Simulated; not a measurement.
# LuAs: the cell at several levels of theory, part 2 of 2

Plane waves. The steps go on from the part before.

### 3 Relaxing with r2SCAN

It starts from the cell of step 2.

Input file input.yaml:

```yaml
crystal:
  lattice:
    - [0.0, 2.8483072469, 2.8483072469]
    - [2.8483072469, 0.0, 2.8483072469]
    - [2.8483072469, 2.8483072469, 0.0]
  atoms:
    - { symbol: Lu, position: [0.5, 0.5, 0.5] }
    - { symbol: As, position: [0.0, 0.0, 0.0] }
kpoints:
  mp_grid: { grid: [8, 8, 8] }
hamiltonian:
  xc: r2scan
scf:
  occupations: { method: fermi_dirac, width: 0.02 }
relax:
  f_tol: 0.005
  cell: {}
output:
  write_density: true
  write_potential: true
  elf: true
  volumetric_format: npy
```

Started as:

```
> dft run input.yaml --threads 2 --pin off --max-ram 4608MiB --backend cpu --events-out ev --progress --plain --runs-dir out
```

Log:

```text
Warning: RAYON_NUM_THREADS=2 ignored (pool sized by the plan → 2); use --threads N
Engine: dft, aarch64-unknown-linux-gnu
Pseudopotentials: kind: paw
Pseudopotential: Lu, paw, valence charge 25, recommended cutoff 500 eV (meta_gga), Lu.paw
Pseudopotential: As, paw, valence charge 15, recommended cutoff 500 eV (meta_gga), As.paw
Functional definition: r2SCAN
  parameter k0 = 0.174
  parameter k1 = 0.065
  parameter a1 = 4.9479
  exchange = r2scan_x(k0 = k0, k1 = k1, a1 = a1)
  correlation = r2scan_c
Crystal: 2 atoms, lattice volume = 46.216 Å³
Basis set: ecut = 500 eV, 1211 PW (Γ), exchange–correlation on 120×120×120 points (64 copies of the dense FFT grid, shifted against one another)
Bands: 24, of which v1, the nominal top of the filled ones, is band 20 counted from 1 (19 counted from 0)
Symmetry: 48 space group operations
Space group: Fm-3m (ITA 225), of the structure as read, at distance tolerance 3.6e-5 Å
k-points: 29 of 512
Non-local potential: Lu, projectors of the file, l = 0: 3, l = 1: 2, l = 2: 2, l = 3: 3
Non-local potential: As, projectors of the file, l = 0: 2, l = 1: 2, l = 2: 3, l = 3: 1
PAW form: soft (Blöchl's): semilocal exchange-correlation on the pseudo side does not see the compensation charge
PAW frozen core: Lu, regenerated for the run's functional (the file was generated under x = pbe(κ = 0.804, μ = 0.2195149727645171), c = pbe(β = 0.06672455060314922))
PAW frozen core: As, regenerated for the run's functional (the file was generated under x = pbe(κ = 0.804, μ = 0.2195149727645171), c = pbe(β = 0.06672455060314922))
PAW one-centre angular grid: Lu, 974 points (default); XC on 160 Gauss nodes
PAW one-centre angular grid: As, 590 points (default); XC on 160 Gauss nodes
Initial density: superposition of atomic densities (neutral atoms: chi_scale 0, normalization atom), corrected by the library's trained network
Initial wavefunctions: pseudopotential atomic-orbital guess
Functional: x = r2scan, c = r2scan; τ floored in thin density (d = 2e-4 eV/Å³)
SCF iter   1: F=—  HF=-19611.688560 eV  |F-HF|=—  |Δ(HF+E_count)|=         —  Δρ=9.15e-3  dr2=4.15e-2  dr2_τ=1.70e-2  ethr=1.77e-3  ⟨swp⟩=5.1  Hψ=3394  notcnv=0
preconditioner: auto → none  [insulator: Δε(μ)=0.174 eV  Ē_g=13.866 eV  σ=0.020 eV  W_gap=0.97  n_scr=14 (ndim 8)  ℏωp=28.9 eV  f_vac=0.000  D(μ)=0.04/eV (n_scr^D=0)  ε∞_Penn≈5.3]
SCF iter   2: F=—  HF=-19611.697817 eV  |F-HF|=—  |Δ(HF+E_count)|=   9.26e-3  Δρ=6.73e-3  dr2=1.23e-2  dr2_τ=3.17e-3  ethr=1.04e-4  ⟨swp⟩=3.8  Hψ=2368  notcnv=0  defer=1
SCF iter   3: F=—  HF=-19611.684725 eV  |F-HF|=—  |Δ(HF+E_count)|=   1.31e-2  Δρ=2.47e-3  dr2=1.28e-3  dr2_τ=2.11e-4  ethr=3.07e-5  ⟨swp⟩=3.9  Hψ=2076  notcnv=0  defer=1
SCF iter   4: F=—  HF=-19611.684930 eV  |F-HF|=—  |Δ(HF+E_count)|=   2.05e-4  Δρ=1.18e-3  dr2=2.44e-4  dr2_τ=2.60e-5  ethr=3.20e-6  ⟨swp⟩=2.1  Hψ=1359  notcnv=0  defer=1
SCF iter   5: F=—  HF=-19611.685039 eV  |F-HF|=—  |Δ(HF+E_count)|=   1.09e-4  Δρ=1.30e-4  dr2=3.52e-6  dr2_τ=2.15e-7  ethr=6.09e-7  ⟨swp⟩=2.0  Hψ=1040  notcnv=0  defer=1
SCF iter   6: F=—  HF=-19611.685042 eV  |F-HF|=—  |Δ(HF+E_count)|=   2.93e-6  Δρ=2.27e-5  dr2=8.80e-8  dr2_τ=2.05e-8  ethr=2.50e-10  ⟨swp⟩=9.1  Hψ=6578  notcnv=0
SCF iter   7: F=-19611.685042 eV  HF=-19611.685042 eV  |F-HF|=5.66e-9  |Δ(HF+E_count)|=   1.11e-7  Δρ=5.13e-6  dr2=6.87e-9  dr2_τ=9.72e-10  ethr=2.20e-10  ⟨swp⟩=9.8  Hψ=5319  notcnv=0
SCF 1 converged in 7 iterations: F = -19611.685042 eV  dr2 = 6.87e-9
relax step   1: F+E_penalty+E_count = -19611.68504167 eV  Δ(F+E_penalty+E_count) = +0.000e0 eV  max|allowed force component| = 7.908e-29 eV/Å  Δτ_max = 0.0000 Å  P = -0.809 GPa  Ω = 46.216 Å³  (7 SCF iters, dr2 threshold 1.00e-7 eV, accepted)
Crystal: 2 atoms, lattice volume = 45.238 Å³
Basis set: ecut = 500 eV, 1139 PW (Γ), exchange–correlation on 120×120×120 points (64 copies of the dense FFT grid, shifted against one another)
Initial density: handed on by an earlier stage of this run
Initial wavefunctions: those handed on with the density
iter 1 solved again at ethr=5.38e-6 eV; its pass at ethr=3.10e-3 eV (dr2=2.15e-3 eV) is discarded
SCF iter   1: F=—  HF=-19611.675651 eV  |F-HF|=—  |Δ(HF+E_count)|=         —  Δρ=1.57e-3  dr2=2.22e-3  dr2_τ=7.54e-3  ethr=5.38e-6  ⟨swp⟩=2.1  Hψ=4636  notcnv=0
preconditioner: auto → Kerker (q_TF=auto, 2.673 Å⁻¹)  [metal: Δε(μ)=0.024 eV  Ē_g=13.658 eV  σ=0.020 eV  W_gap=0.27  n_scr=14 (ndim 8)  ℏωp=29.2 eV  f_vac=0.000  D(μ)=0.72/eV (n_scr^D=0)]
SCF iter   2: F=—  HF=-19611.684833 eV  |F-HF|=—  |Δ(HF+E_count)|=   9.18e-3  Δρ=7.51e-4  dr2=3.87e-4  dr2_τ=1.29e-5  ethr=5.38e-6  ⟨swp⟩=2.1  Hψ=1396  notcnv=0
preconditioner: auto → none  [insulator: Δε(μ)=0.055 eV  Ē_g=13.658 eV  σ=0.020 eV  W_gap=0.58  n_scr=14 (ndim 8)  ℏωp=29.2 eV  f_vac=0.000  D(μ)=0.52/eV (n_scr^D=0)  ε∞_Penn≈5.6]
SCF iter   3: F=—  HF=-19611.684701 eV  |F-HF|=—  |Δ(HF+E_count)|=   1.33e-4  Δρ=2.46e-4  dr2=3.78e-5  dr2_τ=4.36e-6  ethr=9.68e-7  ⟨swp⟩=2.9  Hψ=1413  notcnv=0
SCF iter   4: F=—  HF=-19611.684695 eV  |F-HF|=—  |Δ(HF+E_count)|=   5.67e-6  Δρ=1.12e-4  dr2=4.81e-6  dr2_τ=7.36e-7  ethr=9.46e-8  ⟨swp⟩=2.0  Hψ=1242  notcnv=0
SCF iter   5: F=—  HF=-19611.684696 eV  |F-HF|=—  |Δ(HF+E_count)|=   1.25e-6  Δρ=2.84e-5  dr2=6.15e-7  dr2_τ=4.05e-8  ethr=1.20e-8  ⟨swp⟩=2.0  Hψ=1252  notcnv=0
SCF iter   6: F=—  HF=-19611.684696 eV  |F-HF|=—  |Δ(HF+E_count)|=   2.16e-7  Δρ=3.17e-5  dr2=3.17e-7  dr2_τ=4.27e-8  ethr=5.00e-10  ⟨swp⟩=10.9  Hψ=6811  notcnv=0
SCF iter   7: F=-19611.684696 eV  HF=-19611.684696 eV  |F-HF|=9.05e-9  |Δ(HF+E_count)|=   3.68e-7  Δρ=5.34e-6  dr2=7.46e-9  dr2_τ=6.66e-10  ethr=5.00e-10  ⟨swp⟩=10.2  Hψ=6377  notcnv=0
SCF 2 converged in 7 iterations: F = -19611.684696 eV  dr2 = 7.46e-9
relax step   2: F+E_penalty+E_count = -19611.68469552 eV  Δ(F+E_penalty+E_count) = +3.461e-4 eV  max|allowed force component| = 9.019e-29 eV/Å  Δτ_max = 0.0000 Å  P = +1.011 GPa  Ω = 45.238 Å³  energy of the carried Pulay correction = +2.087e-4 eV  (7 SCF iters, dr2 threshold 2.00e-7 eV, rejected (line search))
Crystal: 2 atoms, lattice volume = 45.776 Å³
iter 1 solved again at ethr=1.74e-6 eV; its pass at ethr=3.10e-3 eV (dr2=6.95e-4 eV) is discarded
SCF iter   1: F=—  HF=-19611.683639 eV  |F-HF|=—  |Δ(HF+E_count)|=         —  Δρ=8.37e-4  dr2=6.22e-4  dr2_τ=2.35e-3  ethr=1.74e-6  ⟨swp⟩=3.0  Hψ=4200  notcnv=0
preconditioner: auto → none  [insulator: Δε(μ)=0.124 eV  Ē_g=13.631 eV  σ=0.020 eV  W_gap=0.91  n_scr=14 (ndim 8)  ℏωp=29.0 eV  f_vac=0.000  D(μ)=0.14/eV (n_scr^D=0)  ε∞_Penn≈5.5]
SCF iter   2: F=—  HF=-19611.686288 eV  |F-HF|=—  |Δ(HF+E_count)|=   2.65e-3  Δρ=4.13e-4  dr2=9.79e-5  dr2_τ=9.32e-6  ethr=1.55e-6  ⟨swp⟩=2.5  Hψ=1419  notcnv=0
SCF iter   3: F=—  HF=-19611.686261 eV  |F-HF|=—  |Δ(HF+E_count)|=   2.61e-5  Δρ=1.78e-4  dr2=1.14e-5  dr2_τ=5.88e-7  ethr=2.45e-7  ⟨swp⟩=2.9  Hψ=1399  notcnv=0
SCF iter   4: F=—  HF=-19611.686260 eV  |F-HF|=—  |Δ(HF+E_count)|=   1.25e-6  Δρ=1.00e-4  dr2=2.52e-6  dr2_τ=3.62e-7  ethr=2.85e-8  ⟨swp⟩=2.1  Hψ=1207  notcnv=0
SCF iter   5: F=—  HF=-19611.686260 eV  |F-HF|=—  |Δ(HF+E_count)|=   5.78e-7  Δρ=1.38e-5  dr2=4.73e-8  dr2_τ=5.12e-9  ethr=6.31e-9  ⟨swp⟩=2.0  Hψ=1274  notcnv=0
SCF iter   6: F=—  HF=-19611.686260 eV  |F-HF|=—  |Δ(HF+E_count)|=   4.21e-8  Δρ=6.63e-6  dr2=8.82e-9  dr2_τ=6.63e-10  ethr=1.18e-10  ⟨swp⟩=3.0  Hψ=1570  notcnv=0
SCF iter   7: F=—  HF=-19611.686260 eV  |F-HF|=—  |Δ(HF+E_count)|=   4.53e-9  Δρ=7.00e-7  dr2=2.24e-10  dr2_τ=4.40e-11  ethr=2.20e-11  ⟨swp⟩=2.0  Hψ=1104  notcnv=0
SCF iter   8: F=—  HF=-19611.686260 eV  |F-HF|=—  |Δ(HF+E_count)|=  1.82e-10  Δρ=2.21e-7  dr2=2.06e-11  dr2_τ=5.61e-13  ethr=1.00e-12  ⟨swp⟩=7.6  Hψ=4274  notcnv=0
SCF iter   9: F=-19611.686260 eV  HF=-19611.686260 eV  |F-HF|=0.00e0  |Δ(HF+E_count)|=  7.28e-12  Δρ=2.45e-8  dr2=3.05e-13  dr2_τ=4.32e-14  ethr=1.00e-12  ⟨swp⟩=7.0  Hψ=3740  notcnv=0
SCF 3 converged in 9 iterations: F = -19611.686260 eV  dr2 = 3.05e-13
relax step   3: F+E_penalty+E_count = -19611.68625960 eV  Δ(F+E_penalty+E_count) = -1.218e-3 eV  max|allowed force component| = 3.846e-29 eV/Å  Δτ_max = 0.0000 Å  P = -0.006 GPa  Ω = 45.776 Å³  energy of the carried Pulay correction = +9.332e-5 eV  (9 SCF iters, accepted)
Initial wavefunctions: pseudopotential atomic-orbital guess (no wavefunctions were taken with the density)
iter 1 solved again at ethr=1.18e-8 eV; its pass at ethr=3.10e-3 eV (dr2=4.70e-6 eV) is discarded
SCF iter   1: F=—  HF=-19611.686167 eV  |F-HF|=—  |Δ(HF+E_count)|=         —  Δρ=1.77e-5  dr2=1.46e-8  dr2_τ=1.12e-7  ethr=1.18e-8  ⟨swp⟩=5.0  Hψ=6440  notcnv=0
preconditioner: auto → none  [insulator: Δε(μ)=0.101 eV  Ē_g=13.636 eV  σ=0.020 eV  W_gap=0.85  n_scr=14 (ndim 8)  ℏωp=29.0 eV  f_vac=0.000  D(μ)=0.22/eV (n_scr^D=0)  ε∞_Penn≈5.5]
SCF iter   2: F=—  HF=-19611.686169 eV  |F-HF|=—  |Δ(HF+E_count)|=   1.63e-6  Δρ=8.16e-6  dr2=3.20e-9  dr2_τ=2.85e-9  ethr=3.64e-11  ⟨swp⟩=3.0  Hψ=1680  notcnv=0
SCF iter   3: F=—  HF=-19611.686169 eV  |F-HF|=—  |Δ(HF+E_count)|=   4.29e-9  Δρ=3.73e-6  dr2=1.19e-9  dr2_τ=5.14e-10  ethr=8.01e-12  ⟨swp⟩=3.3  Hψ=1518  notcnv=0
SCF iter   4: F=—  HF=-19611.686169 eV  |F-HF|=—  |Δ(HF+E_count)|=  5.89e-10  Δρ=6.00e-7  dr2=1.14e-10  dr2_τ=2.64e-11  ethr=2.97e-12  ⟨swp⟩=3.3  Hψ=1637  notcnv=0
SCF iter   5: F=-19611.686169 eV  HF=-19611.686169 eV  |F-HF|=3.64e-12  |Δ(HF+E_count)|=  4.73e-11  Δρ=1.05e-7  dr2=3.21e-12  dr2_τ=5.50e-13  ethr=1.00e-12  ⟨swp⟩=6.8  Hψ=4948  notcnv=0
SCF 4 converged in 5 iterations: F = -19611.686169 eV  dr2 = 3.21e-12
relax step   4: F+E_penalty+E_count = -19611.68616902 eV  Δ(F+E_penalty+E_count) = +9.059e-5 eV  max|allowed force component| = 4.260e-29 eV/Å  Δτ_max = 0.0000 Å  P = -0.007 GPa  Ω = 45.776 Å³  stress off target by 6.59e-3 GPa  SCF on the basis re-selected at this cell (its energy is not comparable with the rows above)  (5 SCF iters)
basis re-selected at this cell: Δ(F+E_penalty+E_count) = +9.059e-5 eV, ΔP = -0.001 GPa vs the last step (what re-selecting the basis moved, of the pressure what is left beyond the Pulay correction that the steps carried, after the strain that the cell walked since its last selection, with what the two solves' SCF thresholds leave and, on support functions, any second-order correction that the steps lacked; it is no measure of the basis error at this ecutwfc). This SCF's stress stands 6.59e-3 GPa from its target on what of the cell is left free (relax.cell.stress_tol is 5.00e-2 GPa) and its largest allowed force component is 4.26e-29 eV/Å (relax.f_tol is 5.00e-3 eV/Å): within both
SCF converged after 5 iterations
Free energy (F): -19611.686169 eV
Harris-Foulkes:  -19611.686169 eV  (|F-HF|=3.64e-12)
Internal energy: -19611.685822 eV  (E = F + TS)
E sigma→0 (E₀):  -19611.685996 eV
Entropy (-TS):   -0.000347 eV (-0.174 meV/atom)
Fermi energy:    13.302917 eV
--- Per-component energies (eV) ---
  E_band       = -203.549109
  E_kinetic    = 524.354384
  E_local      = -8218.524596  (includes V_loc(G=0)·N_el)
  E_nonlocal   = -100.931689
  E_hartree    = 3683.236487
  E_xc         = -290.765783
  E_vxc        = -378.845866  (∫ρ·V_xc dr)
  E_paw        = -9230.782357  (= ΣΔE_a)
  E_vpaw       = 583.803471  (= ΣTr[D̂ρ^β])
  E_aug_tail   = 0.000006  (compensation charges beyond the density's cutoff)
  E_vtau       = 20.122242  (kinetic-family band-sum trace: ∫τ·v_τ [+ j·A + Jᵃ·Aᵃ] dr)
  E_ewald      = -5977.492390
  E_core_change = -0.779885  (= ΣΔE_core)
  E_smearing   = -0.000347  (= −TS)
  E_closure    = 0.000000  (closes the sum)
  Σ components = -19611.686169   (vs F -19611.686169, Δ=0.00e0)
--- Forces (eV/Å), atoms counted from 1 ---
  atom   1  Lu     0.00000000     0.00000000    -0.00000000
  atom   2  As    -0.00000000     0.00000000     0.00000000
  max |Σ_I F_I| component: 8.31e-29 eV/Å
--- Stress (GPa, compression-positive) ---
       -0.006590       0.000000      -0.000000
       -0.000000      -0.006590      -0.000000
        0.000000      -0.000000      -0.006590
  P = ⅓ Tr σ = -0.0066 GPa (-0.066 kbar)
--- Band table (eV; the first three rows and the last of 29) ---
  k-point 0: bands = ["-44.3895", "-21.7412", "-21.7412", "-21.7239", "-21.7239", "-21.7239", "-14.3852", "-14.3852", "-14.3852", "1.3297", "8.4088", "8.4088", "8.4088", "8.4559", "8.4982", "8.4982", "8.4982", "13.9402", "13.9402", "13.9402", "15.1794", "15.1794", "15.1794", "16.0071"]
  k-point 1: bands = ["-44.3889", "-21.7416", "-21.7416", "-21.7239", "-21.7237", "-21.7237", "-14.4056", "-14.3860", "-14.3860", "1.5280", "8.4034", "8.4173", "8.4173", "8.4587", "8.4934", "8.4934", "8.4984", "12.4721", "13.1050", "13.1050", "15.5192", "15.5192", "15.5909", "17.0742"]
  k-point 2: bands = ["-44.3875", "-21.7425", "-21.7425", "-21.7238", "-21.7233", "-21.7233", "-14.4544", "-14.3880", "-14.3880", "2.0660", "8.3880", "8.4406", "8.4406", "8.4657", "8.4826", "8.4826", "8.4990", "10.5090", "12.0717", "12.0717", "15.9232", "16.2520", "16.2520", "18.9948"]
  k-point 28: bands = ["-44.3844", "-21.7424", "-21.7404", "-21.7232", "-21.7232", "-21.7217", "-14.4641", "-14.4641", "-14.4303", "2.9598", "8.4334", "8.4567", "8.4567", "8.4781", "8.4781", "8.4861", "8.4985", "10.4824", "10.4824", "10.5766", "16.7370", "16.7370", "17.1243", "18.8655"]
--- Relaxed structure (3 steps of the walk, 2 accepted, 1 SCFs on fresh bases) ---
  F+E_penalty+E_count = -19611.68616902 eV   max|allowed force component| = 4.260e-29 eV/Å   (the final SCF, on the basis selected at the relaxed cell)
  cell:  # Å, volume = 45.7759 Å³
    - [6.114446439474708e-34, 2.8392405689952405, 2.8392405689952405]
    - [2.8392405689952405, 8.407363854277723e-34, 2.8392405689952405]
    - [2.8392405689952405, 2.8392405689952405, -2.2929174148030154e-34]
  atoms:
    - { symbol: Lu, position: [0.5, 0.5, 0.5] }
    - { symbol: As, position: [1.229939700018267e-46, -1.229939700018267e-46, -1.4349296500213115e-46] }
```

Wall time 12 s (2 threads of Arm Neoverse V1, shared host); peak memory 0.48 GiB.

The steps:

```csv
step,energy change (meV/atom),largest force (eV/Å),pressure (GPa),volume (Å³/atom)
1,0.0,0.0000,-0.81,23.108
2*,0.2,0.0000,1.01,22.619
3,-0.6,0.0000,-0.01,22.888
4,-0.6,0.0000,-0.01,22.888
```

A star marks a trial step that the optimiser took back.

The table lists every geometry solved, with passes on a fresh basis, whose energies don't compare exactly with the rows above.

```
                       before   after   change
                a (Å)   5.697   5.678  -0.32 %
     volume (Å³/atom)  23.108  22.888  -0.95 %
shortest distance (Å)   2.848   2.839  -0.32 %
          space group   Fm-3m   Fm-3m     same
```

The maps below are laid out on this run's own conventional cell (a, b, c = 5.678, 5.678, 5.678 Å).

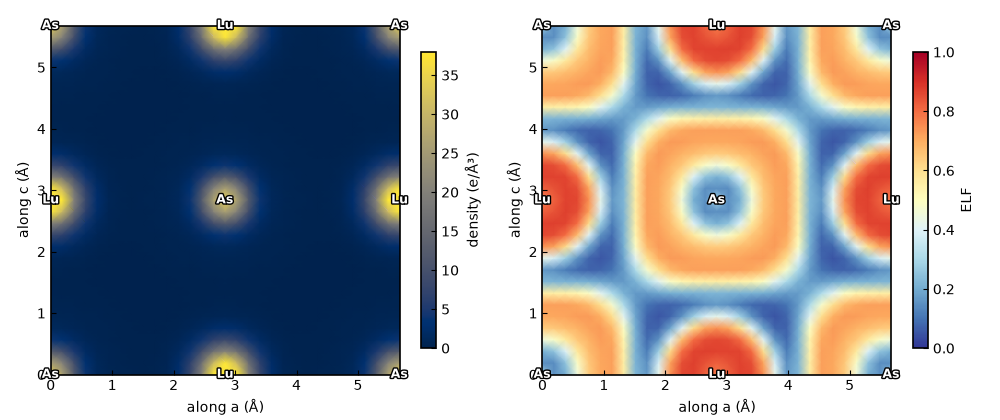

Density (left) and ELF (right) in a lattice plane of the grid's cell (edges 5.68 and 5.68 Å, at 0.000 of the third edge), which holds Lu and As. Only atoms in the plane are labelled; the density scale stops at 37.97 e/Å³. Both are smooth fields of the valence electrons: close to the nuclei they are not physical.

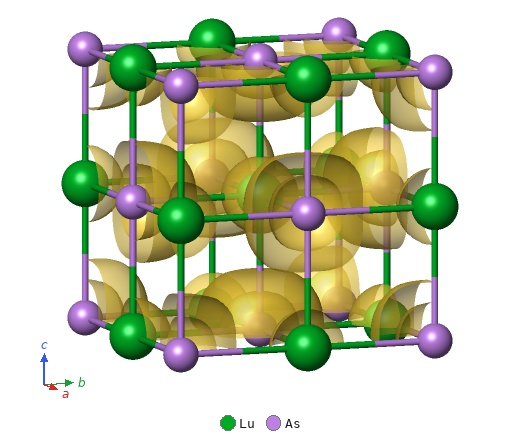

Surface of ELF = 0.66, drawn in one cell.

Outside the cores ELF peaks at 0.73 beside As, off the lines to its neighbours, 1.2 Å from As; 0.72 on the As–Lu line, 1.2 Å from As.

### 4 The cells side by side

What follows sums up all 2 parts.

```
 level  a (Å)  volume (Å³/atom)  space group  SCF geometries
   PBE  5.697            23.108        Fm-3m               4
r2SCAN  5.678            22.888        Fm-3m               4
```

In words: From the start to the first minimum the volume moved by +1.1 %. r2SCAN gives the smallest cell and PBE the largest; they differ by 1.0 % in volume, a mean of 0.3 % in length.
